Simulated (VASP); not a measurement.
# Gap of InSe, level by level

Wanted: bands and gap of InSe from one functional after another. The levels: LDA, PBEsol, r2SCAN, TB-mBJ, SCAN, HSE06 and HSE03. LASPH is on for some levels and off for others; the table marks which. The start is a cell from a database of measured crystal structures.

Calculated with VASP 6.6.1; LDA; plane waves and PAW (In_d, Se), in the first sound run; inputs show where later runs differ.

## Step 1: Starting point

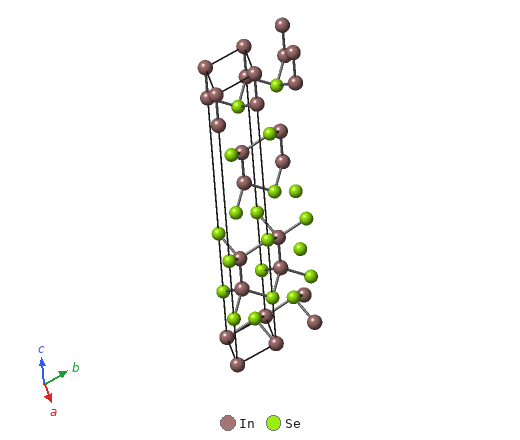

The starting structure, seen from a free direction (indium brown, selenium green). 1×2×1 cells are drawn. This picture shows the conventional cell, with its axes. Bonds to atoms that aren't drawn are left out. Some periodic images of atoms are drawn too.

Structure file:

```
In Se
1.0
     2.00000    1.15470    8.31667
    -2.00000    1.15470    8.31667
     0.00000   -2.30940    8.31667
In Se
2 2
Cartesian
  0.0000 0.0000 0.0000
  0.0000 0.0000 2.7994
  0.0000 0.0000 15.3567
  0.0000 0.0000 20.7085
```

## Step 2: Bands with LDA

Levels along the symmetry lines show where the bands peak and cross; KPOINTS_OPT computes them in the converged potential. LDA, the lowest rung, knows the local density alone.

File INCAR:

```
SYSTEM = InSe
PREC = Accurate
ENCUT = 400
EDIFF = 1E-06
NELM = 100
ISMEAR = 0
SIGMA = 0.02
LREAL = .FALSE.
ALGO = Normal
GGA = CA
NBANDS = 33
LORBIT = 11
LWAVE = .FALSE.
LCHARG = .FALSE.
KPAR = 8
```

File POSCAR:

```
InSe
1.0
    2.0000000000      1.1547005384      8.3166666667
   -2.0000000000      1.1547005384      8.3166666667
    0.0000000000     -2.3094010768      8.3166666667
In Se
2 2
Direct
    0.0000000000      0.0000000000      0.0000000000
    0.1122000000      0.1122000000      0.1122000000
    0.6155000000      0.6155000000      0.6155000000
    0.8300000000      0.8300000000      0.8300000000
```

File KPOINTS:

```
Automatic mesh
0
Gamma
4 4 4
0 0 0
```

File KPOINTS_OPT:

```
Line mode
16
Line-mode
Reciprocal
  0.00000000   0.00000000   0.00000000 GAMMA
  0.50000000   0.00000000   0.00000000 L

  0.50000000   0.00000000   0.00000000 L
  0.50000000   0.17951802  -0.17951802 B1

  0.82048198   0.50000000   0.17951802 B
  0.50000000   0.50000000   0.50000000 Z

  0.50000000   0.50000000   0.50000000 Z
  0.00000000   0.00000000   0.00000000 GAMMA

  0.00000000   0.00000000   0.00000000 GAMMA
  0.33975901   0.00000000  -0.33975901 X

  0.66024099   0.33975901   0.00000000 Q
  0.50000000   0.50000000   0.00000000 F

  0.50000000   0.50000000   0.00000000 F
  0.66024099   0.66024099   0.17951802 P1

  0.66024099   0.66024099   0.17951802 P1
  0.50000000   0.50000000   0.50000000 Z

  0.50000000   0.00000000   0.00000000 L
  0.82048198   0.33975901   0.33975901 P
```

Potentials, in the order of the species: In_d and Se (PBE family, release 64).

On the command line:

```sh
$ mpirun -np 8 vasp_std
```

What it wrote:

```text
[banner, memory and clock lines left out]
running    8 mpi-ranks, on    1 nodes
 distrk:  each k-point on    1 cores,    8 groups
 distr:  one band on    1 cores,    1 groups

 POSCAR found type information on POSCAR InSe
 POSCAR found :  2 types and       4 ions
|                                                                             |
|           W    W    AA    RRRRR   N    N  II  N    N   GGGG   !!!           |
|           W    W   A  A   R    R  NN   N  II  NN   N  G    G  !!!           |
|           W    W  A    A  R    R  N N  N  II  N N  N  G       !!!           |
|           W WW W  AAAAAA  RRRRR   N  N N  II  N  N N  G  GGG   !            |
|           WW  WW  A    A  R   R   N   NN  II  N   NN  G    G                |
|           W    W  A    A  R    R  N    N  II  N    N   GGGG   !!!           |
|                                                                             |
|     For optimal performance we recommend to set                             |
|       NCORE = 2 up to number-of-cores-per-socket                            |
|     NCORE specifies how many cores store one orbital (NPAR=cpu/NCORE).      |
|     This setting can greatly improve the performance of VASP for DFT.       |
|     The default, NCORE=1 might be grossly inefficient on modern             |
|     multi-core architectures or massively parallel machines. Do your        |
|     Unfortunately you need to use the default for GW and RPA                |
|     calculations (for HF NCORE is supported but not extensively tested      |
|     yet).                                                                   |
|                                                                             |

|                                                                             |
|               ----> ADVICE to this user running VASP <----                  |
|                                                                             |
|     You enforced a specific xc type in the INCAR file but a different       |
|     [... a line on the potential file left out ...]
|     I HOPE YOU KNOW WHAT YOU ARE DOING!                                     |
|                                                                             |

 LDA part: xc-table for (Slater(with rela. corr.)+CA(PZ))
 , standard interpolation
 POSCAR, INCAR and KPOINTS ok, starting setup
 FFT: planning ... GRIDC
 FFT: planning ... GRID_SOFT
 FFT: planning ... GRID
 WAVECAR not read
 entering main loop
       N       E                     dE             d eps       ncg     rms          rms(c)
DAV:   1     0.321631381380E+03    0.32163E+03   -0.14217E+04   866   0.106E+03
DAV:   2     0.213283564649E+02   -0.30030E+03   -0.28477E+03   891   0.311E+02
DAV:   3    -0.155859025339E+02   -0.36914E+02   -0.36289E+02  1060   0.119E+02
DAV:   4    -0.171789682061E+02   -0.15931E+01   -0.15896E+01  1028   0.260E+01
DAV:   5    -0.172551019899E+02   -0.76134E-01   -0.76123E-01  1372   0.525E+00    0.677E+00
DAV:   6    -0.167252274694E+02    0.52987E+00   -0.80940E-01  1233   0.149E+01    0.398E+00
DAV:   7    -0.166797672637E+02    0.45460E-01   -0.30062E-01  1220   0.386E+00    0.110E+00
DAV:   8    -0.166745786079E+02    0.51887E-02   -0.27752E-02  1283   0.150E+00    0.691E-01
DAV:   9    -0.166733587189E+02    0.12199E-02   -0.46887E-03  1138   0.411E-01    0.145E-01
DAV:  10    -0.166733724294E+02   -0.13711E-04   -0.25721E-04  1218   0.123E-01    0.740E-02
DAV:  11    -0.166733875919E+02   -0.15163E-04   -0.35744E-05  1162   0.474E-02    0.255E-02
DAV:  12    -0.166733847048E+02    0.28871E-05   -0.63368E-06  1147   0.233E-02    0.100E-02
DAV:  13    -0.166733849283E+02   -0.22346E-06   -0.16856E-06   802   0.711E-03
   1 F= -.16673385E+02 E0= -.16673385E+02  d E =-.376228E-11
 Start KPOINTS_OPT (optional k-point list driver)
k-point batch [1-13\144]
       N       E                     dE             ncg
DAV:   1     0.144779161135E+04   -0.37856E+04      858
DAV:   2    -0.247250343391E+04   -0.39203E+04      866
DAV:   3    -0.297175793503E+04   -0.49925E+03     1055
DAV:   4    -0.299450832435E+04   -0.22750E+02     1011
DAV:   5    -0.299553543538E+04   -0.10271E+01     1324
DAV:   6    -0.299554925620E+04   -0.13821E-01     1060
DAV:   7    -0.299554989508E+04   -0.63888E-03     1316
DAV:   8    -0.299554990845E+04   -0.13368E-04     1052
DAV:   9    -0.299554990885E+04   -0.40511E-06      724
[...]
k-point batch [144-144\144]
       N       E                     dE             ncg
DAV:   1     0.120498960892E+05   -0.91993E+03       66
DAV:   2     0.117606575579E+05   -0.28924E+03       66
DAV:   3     0.117269590094E+05   -0.33699E+02       75
DAV:   4     0.117254704240E+05   -0.14886E+01       84
DAV:   5     0.117253993830E+05   -0.71041E-01      100
DAV:   6     0.117253977486E+05   -0.16344E-02       92
DAV:   7     0.117253977115E+05   -0.37140E-04       92
DAV:   8     0.117253977105E+05   -0.10107E-05       84
DAV:   9     0.117253977105E+05   -0.22515E-07       52
```

Wall time 3 min (8 MPI ranks of AMD EPYC 7R43, shared host); peak memory 2.3 GiB; 24 min of CPU time.

Lines that name or quote the potential files are left out of all logs, and their timing lines are given in words.

OUTCAR, selected parts (step 2):

```text
ion  position               nearest neighbor table
   1  0.000  0.000  0.000-   3 2.64   3 2.64   3 2.64   2 2.80
   2  0.112  0.112  0.112-   4 2.64   4 2.64   4 2.64   1 2.80
   3  0.615  0.615  0.615-   1 2.64   1 2.64   1 2.64
   4  0.830  0.830  0.830-   2 2.64   2 2.64   2 2.64

  LATTYP: Found a trigonal (rhomboedric) cell.
 ALAT       =     8.6313543421
 COS(alpha) =     0.8926178500

 Subroutine GETGRP returns: Found  6 space group operations
 (whereof  6 operations were pure point group operations)

The static configuration has the point symmetry C_3v.

 Found     13 irreducible k-points:

   k-points           NKPTS =     13   k-points in BZ     NKDIM =     13   number of bands    NBANDS=     33

   dimension x,y,z NGX =    56 NGY =   56 NGZ =   56
   dimension x,y,z NGXF=   112 NGYF=  112 NGZF=  112

   ENCUT  =  400.0 eV  29.40 Ry    5.42 a.u.  14.08 14.08 14.08*2*pi/ulx,y,z

   NELECT =      38.0000    total number of electrons

 k-points in reciprocal lattice and weights: Automatic mesh
   0.00000000  0.00000000  0.00000000       0.016
   0.25000000  0.00000000  0.00000000       0.094
   0.50000000  0.00000000  0.00000000       0.047
   0.25000000  0.25000000  0.00000000       0.094
   0.50000000  0.25000000  0.00000000       0.188
  -0.25000000  0.25000000  0.00000000       0.094
   0.50000000  0.50000000  0.00000000       0.047
   0.25000000  0.25000000  0.25000000       0.031
   0.50000000  0.25000000  0.25000000       0.094
  -0.25000000  0.25000000  0.25000000       0.094
   0.50000000  0.50000000  0.25000000       0.094
  -0.25000000  0.50000000  0.25000000       0.094
   0.50000000  0.50000000  0.50000000       0.016

 average (electrostatic) potential at core
       1 -96.9145       2 -96.9081       3 -53.8591       4 -53.8493

 E-fermi :   4.0900

 k-point     1 :       0.0000    0.0000    0.0000
  band No.  band energies     occupation
    ...
     15       2.3211      2.00000
     16       2.6488      2.00000
     17       2.6488      2.00000
     18       2.7815      2.00000
     19       2.7815      2.00000
     20       5.6253      0.00000
     21       5.8979      0.00000
     22       8.2354      0.00000
     23       8.2354      0.00000
     24       8.9796      0.00000
    ...

 k-point     2 :       0.2500    0.0000    0.0000
  band No.  band energies     occupation
    ...
     15       0.3932      2.00000
     16       1.9730      2.00000
     17       2.0407      2.00000
     18       2.2321      2.00000
     19       2.9208      2.00000
     20       5.8314      0.00000
     21       6.0421      0.00000
     22       7.8608      0.00000
     23       8.0985      0.00000
     24       8.6141      0.00000
    ...

 k-point     3 :       0.5000    0.0000    0.0000
  band No.  band energies     occupation
    ...
     15       0.4157      2.00000
     16       1.4976      2.00000
     17       1.5869      2.00000
     18       1.7471      2.00000
     19       2.2721      2.00000
     20       5.0026      0.00000
     21       5.8463      0.00000
     22       7.5088      0.00000
     23       7.8685      0.00000
     24       8.6825      0.00000
    ...

  Total       -0.3982161     -0.3982161     -1.3954059      0.0000000      0.0000000      0.0000000
  in kB       -5.5364262     -5.5364262    -19.4004247      0.0000000      0.0000000      0.0000000
  external PRESSURE =     -10.1577591 kB  Pullay stress =       0.0000000 kB

  energy-cutoff  :      400.00
  volume of cell :      115.24
      direct lattice vectors                 reciprocal lattice vectors
     2.000000000  1.154700538  8.316666667     0.250000000  0.144337567  0.040080160
    -2.000000000  1.154700538  8.316666667    -0.250000000  0.144337567  0.040080160
     0.000000000 -2.309401077  8.316666667     0.000000000 -0.288675135  0.040080160

 POSITION                                       TOTAL-FORCE (eV/Angst)
 -----------------------------------------------------------------------------------
      0.00000      0.00000      0.00000         0.000000     -0.000000      0.115671
      0.00000      0.00000      2.79939         0.000000     -0.000000     -0.112669
      0.00000      0.00000     15.35673         0.000000      0.000000      0.081367
      0.00000      0.00000     20.70850         0.000000     -0.000000     -0.084369
 -----------------------------------------------------------------------------------
    total drift:                               -0.000000     -0.000000      0.000091

  FREE ENERGIE OF THE ION-ELECTRON SYSTEM (eV)
  ---------------------------------------------------
  free  energy   TOTEN  =       -16.6733849283 eV

  energy  without entropy=      -16.6733849283  energy(sigma->0) =      -16.67338493

 total charge
# of ion       s       p       d       tot
------------------------------------------
    1        0.866   0.682   9.890  11.438
    2        0.866   0.684   9.890  11.440
    3        1.479   2.322   0.024   3.824
    4        1.478   2.323   0.024   3.825
--------------------------------------------------
tot          4.690   6.011  19.827  30.528

[... 3 further parts left out ...]
```

Spin-orbit coupling is off here; with elements this heavy it splits and shifts levels by tenths of an eV or more. The PAW data sets were made with PBE, though LDA sets exist; this is a small mismatch.

This step gave:

```
SCF cycles                        : 13
electrons                         : 38
bands                             : 33
irreducible k-points              : 13
symmetry operations               : 6
free energy (TOTEN)               : -16.67 eV
Fermi energy                      : 4.09 eV
pressure                          : -1.016 GPa
metallic                          : no
least gap on mesh and path        : 0.1804 eV
least direct gap on mesh and path : 0.1804 eV
valence top at k                  : 0.5, 0.5, 0.5
conduction bottom at k            : 0.5, 0.5, 0.5
least direct gap at k             : 0.5, 0.5, 0.5
```

Electronic bands along the path, in eV, zero at the valence-band top; v1 is the highest filled band, c1 the lowest empty one:

```tsv
point	v4	v3	v2	v1	c1	c2	c3	c4
Γ	-1.36	-1.36	-1.22	-1.22	1.62	1.89	4.23	4.23
L	-2.51	-2.42	-2.26	-1.73	1.00	1.84	3.50	3.86
B1	-3.76	-2.60	-2.33	-1.83	1.55	2.32	3.22	4.27
jump to B	-3.76	-2.60	-2.33	-1.83	1.55	2.32	3.22	4.27
Z	-1.43	-1.14	-1.14	0.00	0.18	1.97	4.13	4.13
Γ	-1.36	-1.36	-1.22	-1.22	1.62	1.89	4.23	4.23
X	-3.78	-2.65	-2.30	-1.80	1.62	2.19	3.27	4.23
jump to Q	-3.78	-2.65	-2.30	-1.80	1.62	2.19	3.27	4.23
F	-2.76	-2.59	-2.06	-1.58	0.94	1.87	3.13	3.41
P1	-2.67	-2.55	-2.09	-1.74	1.20	1.68	3.20	3.62
Z	-1.43	-1.14	-1.14	0.00	0.18	1.97	4.13	4.13
jump to L	-2.51	-2.42	-2.26	-1.73	1.00	1.84	3.50	3.86
P	-2.67	-2.55	-2.09	-1.74	1.20	1.68	3.20	3.62
```

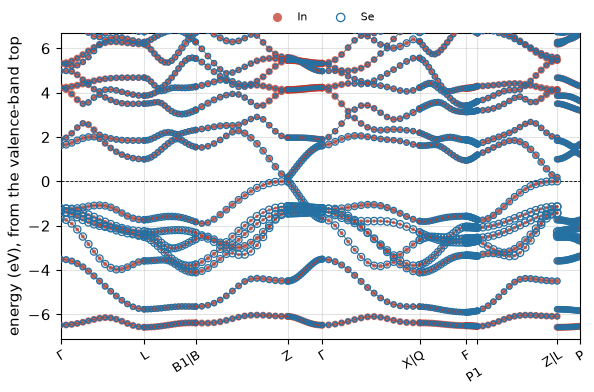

Electronic bands along the path; dots are coloured as in the legend, and their area grows with the weight.

Force by atom:

```tsv
atom	x (eV/Å)	y (eV/Å)	z (eV/Å)	size
In1	0.000	0.000	0.116	0.116
In2	0.000	0.000	-0.113	0.113
Se3	0.000	0.000	0.081	0.081
Se4	0.000	0.000	-0.084	0.084
```

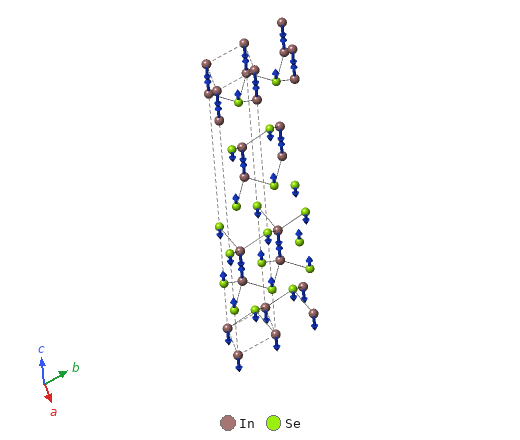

Force as arrows, the longest 0.116 eV/Å. Bonds to atoms that aren't drawn are left out. 1×2×1 conventional cells are drawn. Some periodic images of atoms are drawn too.

The gap is 0.18 eV, direct at Z.

(Continued in part 2 of 3.)

[Lines on the potential files, build, host, timing and source positions are cut from VASP's logs without a mark.]

[Logs are printed without paths, hosts, clocks, repeated set-up lines and the standing remarks that a program may print on its own settings, such as how far it seeks lower states.]

[Hosts, paths, dates, database ids (printed as entryN), source tags and the programs' standing remarks are cut or masked in the printed files.]

[A measured line is paired with the nearest computed mode of its activity, which favours agreement.]

[In band tables of VASP the shares of atoms and orbitals are scaled to a sum of 1 inside the atoms' spheres.]
